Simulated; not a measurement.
In doubt: one-shot GW on d or f shells is unsure (in some of the runs), so the values of those runs are not to be relied on.

The crystal is FeS2 (Marcasite).

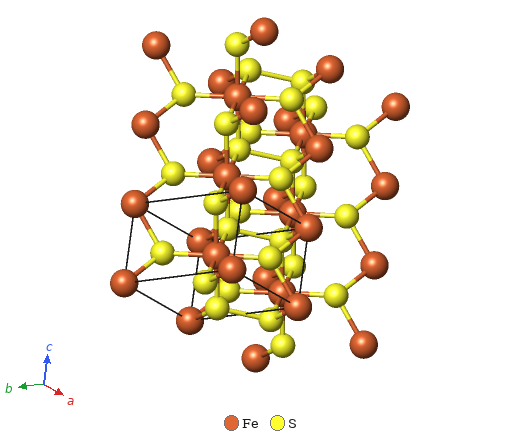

The structure (iron orange, sulfur yellow). 2×1×3 cells are drawn. Some periodic images of atoms are drawn too.

The database entry behind the starting cell differs from later determinations by our own check (an axis about 0.6 % short against later determinations), so it need not match the best structure at ambient conditions.

```xyz
6
Lattice="4.4400 0.0000 0.0000 0.0000 5.3900 0.0000 0.0000 0.0000 3.3700" Properties=species:S:1:pos:R:3 pbc="T T T"
Fe    0.0000    0.0000    0.0000
Fe    2.2200    2.6950    1.6850
S     0.9013    2.0212    0.0000
S     1.3187    4.7162    1.6850
S     3.5387    3.3687    0.0000
S     3.1213    0.6737    1.6850
```

The cell and positions come from the Crystallography Open Database and are kept as given unless a step says otherwise. PAW set soft_2, made with PBE.

Gaps computed with an electronic-structure code without a self-energy: LDA 0.69 eV, PBE 0.82 eV, PBE0 2.82 eV and DDH-PBE0 1.27 eV. The mean ε∞ by PBE perturbation theory is 20.10.

Q: Estimate the G0W0@PBE gap with 4×4×6 mesh, 638 empty bands, screening to 230 eV, default PAW files.

About 0.71 eV: on its mesh the run moves the gap from 0.92 eV by −0.21 eV. A band edge moves to another state on the way. Among the scalar-relativistic levels given, LDA is nearest (−0.02 eV). One-shot corrections scale roughly with one over ε∞, here 0.05. Bands and cutoff are finite, so the gap is not at the basis limit. The miss can reach some tenths of an eV and take either sign; the mesh is an error of its own. The 4×4×6 mesh is coarse for this cell (its supercell is 18 Å along the shortest edge). The RPA ε∞ on it, from the PBE start, is 18.00, 19.92 and 20.76; such meshes misread the long-range screening, most where the gap is narrow. The runs have no spin polarisation. For a closed low-spin shell that is the natural state; where a d or f shell is open it is a constraint, and the gap is then not the crystal's own. With d states at the gap, one-shot GW leans hard on its start.

Wall times in the study that this comes from, which may hold more runs than are used here (FeS2, 6 atoms, cutoff 420 eV), all on 1 × NVIDIA H100 80GB HBM3 (shared by up to 6 runs) with 3 threads of AMD EPYC 7R13 (Zen 3), shared host:

| run | level | k-mesh | empty bands | screening cutoff | frequencies | wall time |
| --- | --- | --- | --- | --- | --- | --- |
| SCF and bands | PBE | 6×4×8 | – | – | – | 9.8 s |
| G0W0 | PBE | 4×4×6 | 638 | 230 eV | contour deformation | 3.3 min |
| dielectric response | PBE | 6×4×6 | – | – | – | 49 s |
| SCF and bands | PBE0 | 4×4×4 | – | – | – | 23 s |
| SCF and bands | LDA | 6×4×8 | – | – | – | 6.1 s |
| SCF and bands | dielectric-dependent PBE0 | 4×4×4 | – | – | – | 49 s |

[Paths, hosts, dates, memory and timing lines, banners, echoed tables and standing remarks are left out of the program output.]

[Logs are printed without paths, hosts, clocks, repeated set-up lines and the standing remarks that a program may print on its own settings, such as how far it seeks lower states.]

[Runs of the session that timed out or met a known fault of the program may be left out.]

[Cells called generated may have been cut or substituted from an entry of the Crystallography Open Database or the Materials Project.]

[Hosts, paths, dates, database ids (printed as entryN), source tags and the programs' standing remarks are cut or masked in the printed files.]
